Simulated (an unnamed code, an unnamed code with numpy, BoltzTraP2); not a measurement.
# Band extrema and thermoelectric coefficients of LiC, part 3 of 4

Wanted: the gap, valleys, effective masses and constant-relaxation-time transport of LiC.

unnamed code; DFT PBEsol, scalar-relativistic, plane waves, PAW.

So far, gap on the ground-state mesh (eV): step 2 (a first look on a coarse mesh) 3.48; step 3 (relaxing the atoms, k-mesh 8×8×8, smearing width 0.02 eV) 3.24; step 7 (k-mesh 8×8×8, smearing width 0.01 eV, other band count) 3.24.

### 8. Boltzmann transport at constant relaxation time

Boltzmann transport with one relaxation time: doping only moves the chemical potential, and τ drops out of the Seebeck and Hall coefficients.

This step: DFT PBEsol, scalar-relativistic, plane waves, PAW (unnamed code with numpy post-processing).

This step gave:

- hole density-of-states mass at 300 K: 4.62 m_e, all valleys
- electron density-of-states mass at 300 K: 0.671 m_e, all valleys; rough where light
- gap used: 3.239 eV

Rigid bands, constant relaxation time; rows that the mesh does not resolve are left out. Transport, by row, the first 40 of 48 rows:

| T (K) | doping (cm^-3, + holes) | mu - E_VBM (eV) | S x (uV/K) | S y (uV/K) | S z (uV/K) | sigma/tau x (1/(Ω m s)) | sigma/tau y (1/(Ω m s)) | sigma/tau z (1/(Ω m s)) | kappa_e/tau x (W/(m K s)) | kappa_e/tau y (W/(m K s)) | kappa_e/tau z (W/(m K s)) | S² sigma/tau x (W/(m K² s)) | S² sigma/tau y (W/(m K² s)) | S² sigma/tau z (W/(m K² s)) | R_H, B along z (cm³/C) | Lorenz number (1e-8 V²/K²) | conductivity mass (m_e) | minority/majority carriers | mean S with tau ~ 1/DOS (uV/K) |
| --- | --- | --- | --- | --- | --- | --- | --- | --- | --- | --- | --- | --- | --- | --- | --- | --- | --- | --- | --- |
| 300 | -1.00e21 | 3.517 | -73.2 | -55 | -58 | 3.19e19 | 3.88e19 | 3.56e19 | 2.34e14 | 2.78e14 | 2.58e14 | 1.71e11 | 1.17e11 | 1.20e11 | -0.00551 | 2.41 | 0.795 | 2.00e-60 | -14.3 |
| 300 | -3.00e20 | 3.407 | -113.1 | -84.5 | -84.2 | 8.43e18 | 1.40e19 | 1.27e19 | 6.34e13 | 1.01e14 | 9.25e13 | 1.08e11 | 1.00e11 | 9.02e10 | -0.0187 | 2.43 | 0.721 | 4.80e-58 | -26.6 |
| 300 | -1.00e20 | 3.336 | -155 | -119.9 | -118.8 | 2.38e18 | 5.28e18 | 4.83e18 | 2.11e13 | 3.91e13 | 3.57e13 | 5.72e10 | 7.59e10 | 6.81e10 | -0.0588 | 2.56 | 0.677 | 2.30e-56 | -41.1 |
| 300 | -3.00e19 | 3.276 | -201.9 | -181.6 | -180.9 | 6.72e17 | 1.68e18 | 1.54e18 | 6.09e12 | 1.17e13 | 1.07e13 | 2.74e10 | 5.53e10 | 5.04e10 | -0.203 | 2.44 | 0.652 | 7.70e-55 | -113.2 |
| 300 | -1.00e19 | 3.237 | -274.5 | -261.3 | -260.9 | 2.25e17 | 5.68e17 | 5.22e17 | 1.93e12 | 3.78e12 | 3.45e12 | 1.70e10 | 3.88e10 | 3.55e10 | -0.615 | 2.32 | 0.643 | 1.10e-53 | -194.5 |
| 300 | -3.00e18 | 3.201 | -370.1 | -359.5 | -359.2 | 6.80e16 | 1.72e17 | 1.57e17 | 5.64e11 | 1.12e12 | 1.02e12 | 9.32e9 | 2.22e10 | 2.03e10 | -2.05 | 2.27 | 0.639 | 1.40e-52 | -292.4 |
| 300 | -1.00e18 | 3.172 | -462.4 | -452.6 | -452.3 | 2.27e16 | 5.72e16 | 5.26e16 | 1.86e11 | 3.70e11 | 3.38e11 | 4.86e9 | 1.17e10 | 1.08e10 | -6.17 | 2.25 | 0.638 | 1.30e-51 | -385.3 |
| 300 | -1.00e17 | 3.112 | -659.7 | -650.3 | -650 | 2.28e15 | 5.73e15 | 5.26e15 | 1.86e10 | 3.69e10 | 3.37e10 | 9.90e8 | 2.42e9 | 2.22e9 | -61.7 | 2.24 | 0.637 | 1.30e-49 | -582.8 |
| 300 | 1.00e17 | 0.2022 | 906.1 | 925.8 | 886.7 | 4.91e14 | 3.00e15 | 5.61e14 | 2.97e9 | 2.13e10 | 2.88e9 | 4.03e8 | 2.57e9 | 4.41e8 | 63 | 2.24 | 2.09 | 1.30e-49 | 820.2 |
| 300 | 1.00e18 | 0.1426 | 707.7 | 727.4 | 688.3 | 4.90e15 | 3.00e16 | 5.61e15 | 2.97e10 | 2.13e11 | 2.88e10 | 2.46e9 | 1.59e10 | 2.66e9 | 6.3 | 2.24 | 2.09 | 1.30e-51 | 621.8 |
| 300 | 3.00e18 | 0.1142 | 613.2 | 632.9 | 593.8 | 1.47e16 | 8.99e16 | 1.68e16 | 8.91e10 | 6.40e11 | 8.64e10 | 5.53e9 | 3.60e10 | 5.93e9 | 2.1 | 2.24 | 2.09 | 1.50e-52 | 527.3 |
| 300 | 1.00e19 | 0.0828 | 509.9 | 529.6 | 490.4 | 4.90e16 | 3.00e17 | 5.59e16 | 2.97e11 | 2.13e12 | 2.88e11 | 1.27e10 | 8.40e10 | 1.35e10 | 0.63 | 2.24 | 2.09 | 1.30e-53 | 424 |
| 300 | 3.00e19 | 0.0539 | 416.5 | 436.3 | 396.8 | 1.46e17 | 8.98e17 | 1.67e17 | 8.86e11 | 6.37e12 | 8.59e11 | 2.54e10 | 1.71e11 | 2.63e10 | 0.21 | 2.24 | 2.09 | 1.40e-54 | 330.6 |
| 300 | 1.00e20 | 0.0208 | 317.1 | 337 | 296.8 | 4.82e17 | 2.98e18 | 5.44e17 | 2.91e12 | 2.10e13 | 2.82e12 | 4.84e10 | 3.38e11 | 4.79e10 | 0.0629 | 2.23 | 2.11 | 1.20e-55 | 231.1 |
| 300 | 3.00e20 | -0.0125 | 233.4 | 253.6 | 211.8 | 1.40e18 | 8.85e18 | 1.54e18 | 8.30e12 | 6.12e13 | 8.05e12 | 7.62e10 | 5.69e11 | 6.91e10 | 0.021 | 2.19 | 2.15 | 1.10e-56 | 148.3 |
| 300 | 1.00e21 | -0.0567 | 154.2 | 175.4 | 132.6 | 4.29e18 | 2.88e19 | 4.34e18 | 2.35e13 | 1.83e14 | 2.26e13 | 1.02e11 | 8.85e11 | 7.63e10 | 0.00627 | 2.04 | 2.26 | 6.00e-58 | 83.8 |
| 600 | -1.00e21 | 3.497 | -134.5 | -103.5 | -107.3 | 3.18e19 | 3.66e19 | 3.40e19 | 4.58e14 | 4.92e14 | 4.62e14 | 5.76e11 | 3.93e11 | 3.92e11 | -0.00548 | 2.29 | 0.824 | 4.30e-30 | -35 |
| 600 | -3.00e20 | 3.377 | -201.6 | -157.6 | -159.6 | 8.81e18 | 1.29e19 | 1.18e19 | 1.38e14 | 1.80e14 | 1.69e14 | 3.58e11 | 3.21e11 | 3.01e11 | -0.0184 | 2.42 | 0.756 | 1.50e-28 | -63 |
| 600 | -1.00e20 | 3.293 | -272.4 | -220.4 | -221.3 | 2.73e18 | 4.70e18 | 4.29e18 | 4.72e13 | 6.71e13 | 6.28e13 | 2.02e11 | 2.28e11 | 2.10e11 | -0.0561 | 2.52 | 0.722 | 2.20e-27 | -115.8 |
| 600 | -3.00e19 | 3.217 | -359.9 | -306.4 | -306.8 | 7.87e17 | 1.47e18 | 1.34e18 | 1.46e13 | 2.12e13 | 1.97e13 | 1.02e11 | 1.38e11 | 1.26e11 | -0.189 | 2.57 | 0.705 | 3.20e-26 | -201.5 |
| 600 | -1.00e19 | 3.155 | -448.2 | -394.8 | -395.2 | 2.59e17 | 4.96e17 | 4.54e17 | 4.92e12 | 7.15e12 | 6.67e12 | 5.21e10 | 7.74e10 | 7.09e10 | -0.571 | 2.58 | 0.699 | 3.20e-25 | -290.5 |
| 600 | -3.00e18 | 3.091 | -549.5 | -496.3 | -496.6 | 7.74e16 | 1.50e17 | 1.37e17 | 1.48e12 | 2.16e12 | 2.01e12 | 2.34e10 | 3.69e10 | 3.38e10 | -1.91 | 2.58 | 0.697 | 3.70e-24 | -392.2 |
| 600 | -1.00e18 | 3.034 | -643.4 | -590.3 | -590.6 | 2.58e16 | 5.00e16 | 4.57e16 | 4.94e11 | 7.20e11 | 6.70e11 | 1.07e10 | 1.74e10 | 1.59e10 | -5.73 | 2.59 | 0.696 | 3.30e-23 | -486.2 |
| 600 | -1.00e17 | 2.915 | -841.5 | -788.4 | -788.7 | 2.58e15 | 5.00e15 | 4.57e15 | 4.95e10 | 7.20e10 | 6.70e10 | 1.82e9 | 3.11e9 | 2.85e9 | -57.3 | 2.59 | 0.696 | 3.30e-21 | -684.4 |
| 600 | 1.00e17 | 0.4769 | 1006 | 1032 | 986 | 3.67e14 | 2.74e15 | 3.54e14 | 3.14e9 | 2.55e10 | 2.85e9 | 3.71e8 | 2.92e9 | 3.44e8 | 61.5 | 1.52 | 2.44 | 3.30e-21 | 951.1 |
| 600 | 1.00e18 | 0.3578 | 807.1 | 833.8 | 787.6 | 3.67e15 | 2.74e16 | 3.54e15 | 3.14e10 | 2.55e11 | 2.85e10 | 2.39e9 | 1.91e10 | 2.20e9 | 6.15 | 1.52 | 2.44 | 3.30e-23 | 752.7 |
| 600 | 3.00e18 | 0.301 | 712.5 | 739.1 | 692.9 | 1.10e16 | 8.22e16 | 1.06e16 | 9.43e10 | 7.66e11 | 8.55e10 | 5.58e9 | 4.49e10 | 5.10e9 | 2.05 | 1.52 | 2.44 | 3.70e-24 | 658.1 |
| 600 | 1.00e19 | 0.2386 | 608.8 | 635.4 | 589.3 | 3.66e16 | 2.74e17 | 3.54e16 | 3.14e11 | 2.55e12 | 2.85e11 | 1.36e10 | 1.11e11 | 1.23e10 | 0.615 | 1.52 | 2.44 | 3.30e-25 | 554.6 |
| 600 | 3.00e19 | 0.1816 | 514.3 | 540.9 | 494.8 | 1.10e17 | 8.22e17 | 1.06e17 | 9.41e11 | 7.65e12 | 8.53e11 | 2.90e10 | 2.41e11 | 2.59e10 | 0.205 | 1.52 | 2.44 | 3.70e-26 | 460.4 |
| 600 | 1.00e20 | 0.1185 | 411.2 | 437.8 | 391.9 | 3.64e17 | 2.74e18 | 3.49e17 | 3.12e12 | 2.54e13 | 2.83e12 | 6.15e10 | 5.24e11 | 5.37e10 | 0.0614 | 1.51 | 2.45 | 3.30e-27 | 358.7 |
| 600 | 3.00e20 | 0.0592 | 318.3 | 344.6 | 299.4 | 1.08e18 | 8.17e18 | 1.02e18 | 9.24e12 | 7.51e13 | 8.35e12 | 1.09e11 | 9.71e11 | 9.14e10 | 0.0204 | 1.51 | 2.47 | 3.50e-28 | 269.4 |
| 600 | 1.00e21 | -0.0111 | 219.4 | 245 | 201.9 | 3.41e18 | 2.69e19 | 3.12e18 | 2.98e13 | 2.42e14 | 2.66e13 | 1.64e11 | 1.61e12 | 1.27e11 | 0.00605 | 1.49 | 2.53 | 2.70e-29 | 182.8 |
| 900 | -1.00e21 | 3.465 | -183 | -144.4 | -147.7 | 3.16e19 | 3.38e19 | 3.16e19 | 6.39e14 | 6.23e14 | 5.82e14 | 1.06e12 | 7.04e11 | 6.89e11 | -0.00542 | 2.11 | 0.872 | 8.40e-20 | -61.2 |
| 900 | -3.00e20 | 3.328 | -265.9 | -216.2 | -219.3 | 9.09e18 | 1.16e19 | 1.07e19 | 2.00e14 | 2.22e14 | 2.09e14 | 6.43e11 | 5.40e11 | 5.14e11 | -0.0182 | 2.23 | 0.81 | 1.60e-18 | -110.4 |
| 900 | -1.00e20 | 3.226 | -350.1 | -294.1 | -296.8 | 2.94e18 | 4.08e18 | 3.76e18 | 6.84e13 | 8.05e13 | 7.58e13 | 3.60e11 | 3.53e11 | 3.32e11 | -0.0547 | 2.31 | 0.784 | 1.80e-17 | -180.4 |
| 900 | -3.00e19 | 3.125 | -448.6 | -390 | -392.4 | 8.68e17 | 1.26e18 | 1.16e18 | 2.09e13 | 2.51e13 | 2.36e13 | 1.75e11 | 1.91e11 | 1.78e11 | -0.183 | 2.36 | 0.772 | 2.20e-16 | -273.9 |
| 900 | -1.00e19 | 3.037 | -541.5 | -482.1 | -484.4 | 2.88e17 | 4.22e17 | 3.89e17 | 7.00e12 | 8.46e12 | 7.97e12 | 8.44e10 | 9.82e10 | 9.13e10 | -0.549 | 2.37 | 0.769 | 2.10e-15 | -365.5 |
| 900 | -3.00e18 | 2.943 | -644.6 | -584.9 | -587.2 | 8.62e16 | 1.27e17 | 1.17e17 | 2.11e12 | 2.55e12 | 2.40e12 | 3.58e10 | 4.35e10 | 4.04e10 | -1.83 | 2.37 | 0.768 | 2.30e-14 | -468.1 |
| 900 | -1.00e18 | 2.858 | -739 | -679.3 | -681.6 | 2.87e16 | 4.24e16 | 3.90e16 | 7.02e11 | 8.51e11 | 8.02e11 | 1.57e10 | 1.96e10 | 1.81e10 | -5.49 | 2.37 | 0.767 | 2.10e-13 | -562.5 |
| 900 | -1.00e17 | 2.679 | -937.4 | -877.6 | -879.9 | 2.87e15 | 4.24e15 | 3.91e15 | 7.02e10 | 8.52e10 | 8.02e10 | 2.52e9 | 3.27e9 | 3.02e9 | -54.9 | 2.38 | 0.767 | 2.10e-11 | -760.8 |

Mean of the diagonal. Seebeck coefficient against p-type doping:

| p-type doping (cm^-3) | 300 K (μV/K) | 600 K (μV/K) | 900 K (μV/K) |
| --- | --- | --- | --- |
| 1.0e17 | 906 | 1008 | 1055 |
| 1.0e18 | 708 | 810 | 856 |
| 3.0e18 | 613 | 715 | 762 |
| 1.0e19 | 510 | 611 | 658 |
| 3.0e19 | 416 | 517 | 563 |
| 1.0e20 | 317 | 414 | 460 |
| 3.0e20 | 233 | 321 | 366 |
| 1.0e21 | 154 | 222 | 264 |

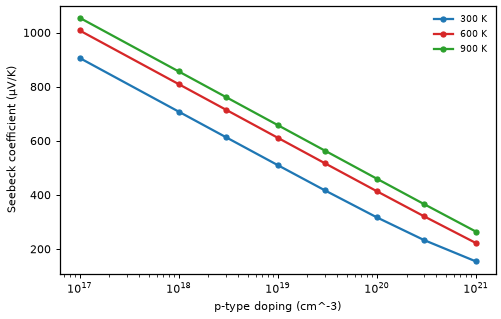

Seebeck coefficient, plotted against p-type doping.

Density of states against energy, zero at the valence-band maximum; read off at these points:

| energy (eV) | density of states (states/eV/cell) |
| --- | --- |
| -1.500 | 3.06 |
| -1.250 | 2.64 |
| -1.000 | 2.6 |
| -0.750 | 2.66 |
| -0.500 | 3.65 |
| -0.420 | 4.01 |
| -0.250 | 2.57 |
| -0.140 | 3.02 |
| 0.000 | 0.169 |
| 0.250 | 0 |
| 0.500 | 0 |
| 0.750 | 0 |
| 1.000 | 0 |
| 1.250 | 0 |
| 1.500 | 0 |
| 1.750 | 0 |
| 2.000 | 0 |
| 2.250 | 0 |
| 2.500 | 0 |
| 2.750 | 0 |
| 3.000 | 0 |
| 3.250 | 0.0173 |
| 3.500 | 0.399 |
| 3.750 | 1.30 |
| 3.820 | 1.57 |
| 4.000 | 1.36 |
| 4.250 | 1.01 |
| 4.500 | 0.803 |

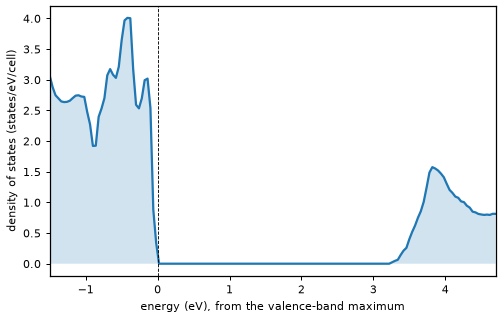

Density of states, plotted against energy.

Settings: bands on 12×12×12 points, 1647 star functions (5 a point), sums on 63×72×77; no shift of the gap.

The thermal density-of-states mass of electrons, 0.67 mₑ, agrees with 0.67 mₑ from the curvature and the valley count.

### 9. BoltzTraP2

A public code on the same bands checks the own sums.

This step: DFT PBEsol, scalar-relativistic, plane waves, PAW; rigid bands, constant relaxation time (BoltzTraP2 26.3.1).

Started as:

```console
> btp2 -vv -n 2 interpolate -m 10 -e -0.2 -E 0.2 boltztrap.boltztrap
> btp2 -vv -n 2 integrate interpolation.bt2 300:801:250
```

Numbers of over 12 decimals in the logs are rounded to 6 here.

What it wrote:

```text
[... loader messages cut ...]
INFO    │ successfully loaded a VASP calculation
INFO    │ Fermi energy: 0.093533
INFO    │ Number of independent second-order linear response tensors: 3
INFO    │ Nvalence (before BANDANA) = 14.0
INFO    │ BANDANA output
INFO    │ 3 -0.115996 -0.047321 True
INFO    │ 4 -0.066059 0.00153278 True
INFO    │ 5 -0.035908 0.019950 True
INFO    │ 6 0.000878537 0.034018 True
INFO    │ 7 0.153047 0.295897 True
INFO    │ 8 0.198495 0.311802 True
INFO    │ 9 0.274033 0.403799 True
INFO    │ Nvalence (after BANDANA chops off low and high lying bands) = 8.0
INFO    │ there are 280 irreducible k points in the input
INFO    │ 2800 irreducible k points have been requested
INFO    │ 8 unique rotations
INFO    │ 22400 total k points in the sphere
INFO    │ 3038 irreducible k points have been generated
INFO    │ the interpolation took 0.3 s
INFO    │ about to save the results to <dir>
INFO    │ saving the results took 0.086 s
INFO    │ successfully loaded a BT2 calculation
INFO    │ Fermi energy: 0.093533
INFO    │ sucessfully loaded interpolation.bt2
INFO    │ rebuilding the bands took 0.41 s
INFO    │ computing the DOS took 0.193 s
INFO    │ smoothing the DOS took 0.000582 s
INFO    │ Temperatures: [300. 550. 800.]
INFO    │ Fermi level from DFT: 0.093533
INFO    │ Refined Fermi level: 0.093372
INFO    │ Intrinsic chemical potential for each T: [0.09337183 0.09337183 0.09337183]
INFO    │ Chemical potentials: [-9.24482324e-02 -9.19735962e-02 -9.14989600e-02 -9.10243239e-02
INFO    │  ...
INFO    │ computing the FD moments took 0.304 s
INFO    │ trace output file: interpolation.trace
INFO    │ conductivity/seebeck output file: interpolation.condtens
INFO    │ Hall coefficient output file: interpolation.halltens
INFO    │ JSON output file: interpolation.btj
```

The job ended after 4.3 s (2 threads of Arm Neoverse V2, shared host; peak memory 0.35 GiB).

(Part 3 of 4 ends here.)

[Launcher and loader lines and one remark on files are left out of these logs.]

[Logs are printed without paths, hosts, clocks, repeated set-up lines and the standing remarks that a program may print on its own settings, such as how far it seeks lower states.]

[Hosts, paths, dates, database ids (printed as entryN), source tags and the programs' standing remarks are cut or masked in the printed files.]
